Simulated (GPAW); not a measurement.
# GaN: reflectivity and absorption

GaN in the cubic space group F4̄3m, a = 4.507 Å. GPAW computed the response with PBE, in the random-phase approximation with local fields, on a mesh of 21 × 21 × 21 k-points, with Lorentzian lines of 0.24 eV full width, widened afterwards by a Gaussian of 0.34 eV to dampen the ripples of the k-mesh. The curves follow from the dielectric function.

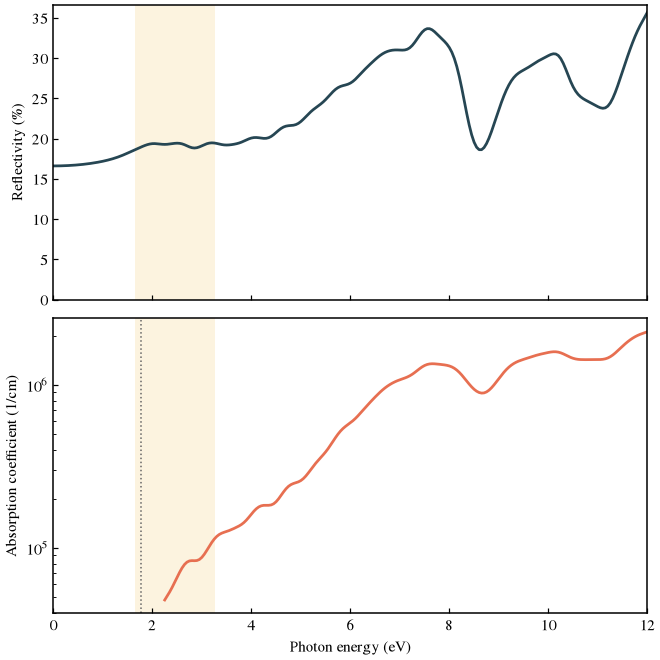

At normal incidence a surface in air reflects 17.2 % of light of 1.0 eV. The dotted line marks the smallest vertical gap on the mesh, 1.76 eV. The absorption curve is drawn from 2.2 eV on, since nearer the gap the width of the lines shapes it. At 3.0 eV the coefficient is 87000 per cm, so the intensity falls to 1/e within 114 nm. Visible light is shaded.

Small bumps, above all near the onset, can be left over from the k-mesh. The attraction between electron and hole is left out; it would move strength to lower energies. The gap of PBE is as a rule too small: direct transitions that show just above it here may need more energy in the real crystal.

Measured cost of this study's runs, whether or not they are used above (GPAW, PBE, GaN, 2 atoms, cutoff 550 eV), all on 1 thread of Arm Neoverse V1, shared host:

| run | k-mesh | local-field cutoff | wall time |
| --- | --- | --- | --- |
| SCF | 9×9×9 | – | 5.7 s |
| states at fixed density | 21×21×21 | – | 76 s |
| dielectric function | 21×21×21 | 70 eV | 11 s |

Each time is that of one step. Some steps read the files of earlier runs, which need not all be listed here.
